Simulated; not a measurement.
# Li interstitial in BP: how the atoms around it move

A Li interstitial in BP, a crystal with space group F4̄3m: charge state +1, in a supercell of 55 atoms. The atoms were relaxed with r²SCAN.

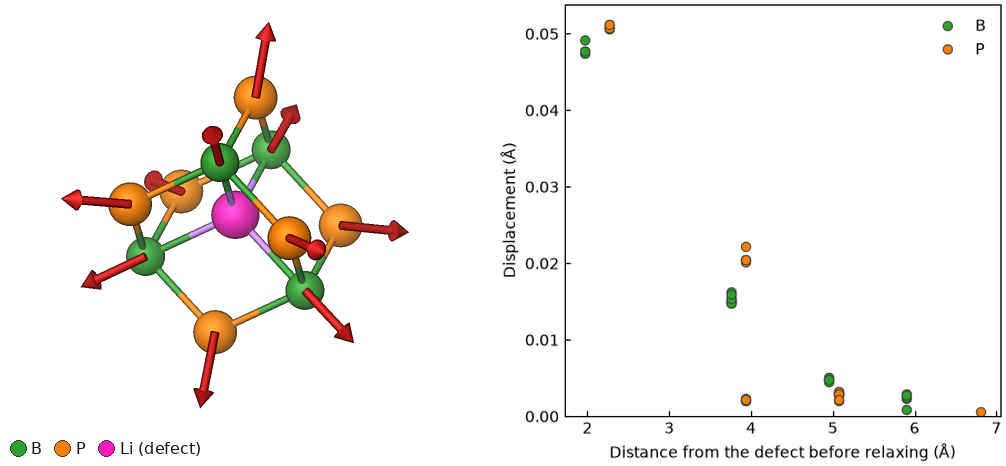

Left: the surroundings of the defect before relaxing, with arrows 29 times as long as the displacements. Right: how far each other atom moves.

The nearest neighbours of the Li atom are four B. Their distance from it grows from 1.96 to 2.01 Å on average. The largest displacement of another atom is 0.05 Å; beyond 4.8 Å, half the shortest distance between a defect and its periodic image, no atom moves by more than 0.01 Å.

Cost of the run (relaxation of atoms, r2SCAN, LiB27P27, 55 atoms, charge +1, k-mesh 2×2×2, cutoff 500 eV): 2.3 min of wall time on 4 threads of Arm Neoverse V1, shared host.
